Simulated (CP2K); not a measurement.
# SiH3Cl (chlorosilane) at PBE/TZV2P-MOLOPT-PBE-GTH (core potential)

Aim: the energy of SiH3Cl (chlorosilane). 

Program for the calculation: CP2K 2026.2.

3 further runs of the same task are left out: 3 set aside as unsound or not needed.

**What was measured.**

From NIST CCCBDB, for the gas: dipole moment 1.31 D.

The results are compared with them further down.

**1. The structure to begin with**

The species is SiH3Cl (5 atoms), meant as a singlet with charge 0. As SMILES, `[SiH3]Cl`. The shape is that of a PBE0-D4/def2-TZVP optimisation.

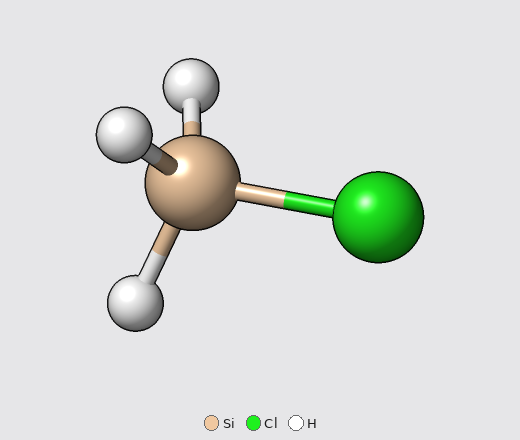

The structure, seen from a chosen angle (silicon light orange, chlorine green, hydrogen white).

**2. A single-point energy at PBE/TZV2P-MOLOPT-PBE-GTH (core potential)**

Input file qs.inp:

```
&FORCE_EVAL
 METHOD QUICKSTEP
 &DFT
  BASIS_SET_FILE_NAME BASIS_MOLOPT_UZH
  POTENTIAL_FILE_NAME POTENTIAL_UZH
  # Quickstep
  &QS
   METHOD GPW
   EPS_DEFAULT 1.0E-10
  &END
  &MGRID
   CUTOFF 400
   REL_CUTOFF 50
   NGRIDS 4
  &END
  &POISSON
   PERIODIC NONE
   POISSON_SOLVER MULTIPOLE
  &END
  &SCF
   SCF_GUESS ATOMIC
   EPS_SCF 1.0E-06
   MAX_SCF 150
   ADDED_MOS 5
   &DIAGONALIZATION
    ALGORITHM STANDARD
   &END
   &MIXING
    METHOD BROYDEN_MIXING
    ALPHA 0.4
    NBUFFER 4
   &END
  &END
  &XC
   &XC_FUNCTIONAL PBE
   &END
  &END
  # extra output
  &PRINT
   &MOMENTS
    PERIODIC F
    REFERENCE COM
    MAX_MOMENT 1
   &END
   &MO ON
    ENERGIES T
    OCCUPATION_NUMBERS T
    NDIGITS 6
    &EACH
     QS_SCF 0
    &END
    ADD_LAST NUMERIC
   &END
   &HIRSHFELD OFF
   &END
  &END
 &END
 # structure
 &SUBSYS
  # vacuum box
  &CELL
   ABC 9.8 9.1 9.4
   PERIODIC NONE
  &END
  &COORD
   Si    -0.112000     0.018600    -0.030900
   Cl     1.838300    -0.513500     0.329900
   H     -0.950900    -0.488300     1.079100
   H     -0.534700    -0.585700    -1.314900
   H     -0.190800     1.495400    -0.104700
  &END
  &TOPOLOGY
   &CENTER_COORDINATES
   &END
  &END
  &KIND Si
   BASIS_SET TZV2P-MOLOPT-PBE-GTH-q4
   POTENTIAL GTH-PBE-q4
  &END
  &KIND Cl
   BASIS_SET TZV2P-MOLOPT-PBE-GTH-q7
   POTENTIAL GTH-PBE-q7
  &END
  &KIND H
   BASIS_SET TZV2P-MOLOPT-PBE-GTH-q1
   POTENTIAL GTH-PBE-q1
  &END
 &END
&END
&GLOBAL
 PROJECT qs
 RUN_TYPE ENERGY
 PRINT_LEVEL MEDIUM
&END
```

On the command line:

```
$ OMP_NUM_THREADS=1 cp2k.psmp qs.inp > qs.out
```

Log:

```text
CP2K| version string:                                       CP2K version 2026.2
[...]
 GLOBAL| Method name                                                        CP2K
[...]
 GLOBAL| Run type                                                         ENERGY
[...]
 DFT| Spin restricted Kohn-Sham (RKS) calculation                            RKS
 DFT| Multiplicity                                                             1
[...]
 DFT| Charge                                                                   0
[...]
 FUNCTIONAL| PBE:
 QS| Method:                                                                 GPW
[...]
 QS| Density cutoff [a.u.]:                                                200.0
[...]
 QS| Relative density cutoff [a.u.]:                                        25.0
[...]
                             - Atoms:                                          5
[...]
                             - Spherical basis functions:                    100
[...]
 Number of electrons:                                                         14
[...]
     1 NoMix/Diag. 0.40E+00    1.1     0.69586790       -20.4500555729 -2.05E+01
[...]
    19 Broy./Diag. 0.40E+00    1.2     0.00000095       -20.7099743061  2.24E-06
  *** SCF run converged in    19 steps ***
[...]
  Overlap energy of the core charge distribution:               0.00000003156284
  Self energy of the core charge distribution:                -48.17898314088676
  Core Hamiltonian energy:                                     11.37693760792141
  Hartree energy:                                              21.25601544570858
  Exchange-correlation energy:                                 -5.16394425044344
  Total energy:                                               -20.70997430613736
[...]
                     Mulliken Population Analysis
 #  Atom  Element  Kind  Atomic population                           Net charge
       1     Si       1          3.465503                              0.534497
       2     Cl       2          7.297523                             -0.297523
       3     H        3          1.079513                             -0.079513
       4     H        3          1.079115                             -0.079115
       5     H        3          1.078346                             -0.078346
 # Total charge                             14.000000                 -0.000000
[...]
  Dipole moment [Debye]
    X= -0.1152954E+01 Y=  0.3240371E+00 Z= -0.2170705E+00  Total=      1.2171373
 ENERGY| Total FORCE_EVAL ( QS ) energy [hartree]            -20.709974306137362
[...]
```

It took 24 s on 1 thread of Arm Neoverse V1, shared host; peak memory 1.1 GiB.

**3. Results**

Level: PBE/TZV2P-MOLOPT-PBE-GTH (core potential).

| quantity | value |
| --- | --- |
| total energy | -20.70997 Eh |
| dipole moment | 1.22 D |
| HOMO energy | -7.65 eV |
| LUMO energy | -0.99 eV |
| HOMO–LUMO gap | 6.66 eV |

Experiment gives 1.31 D for the dipole moment (NIST CCCBDB), so the computed value is 0.09 D (7 %) too low.
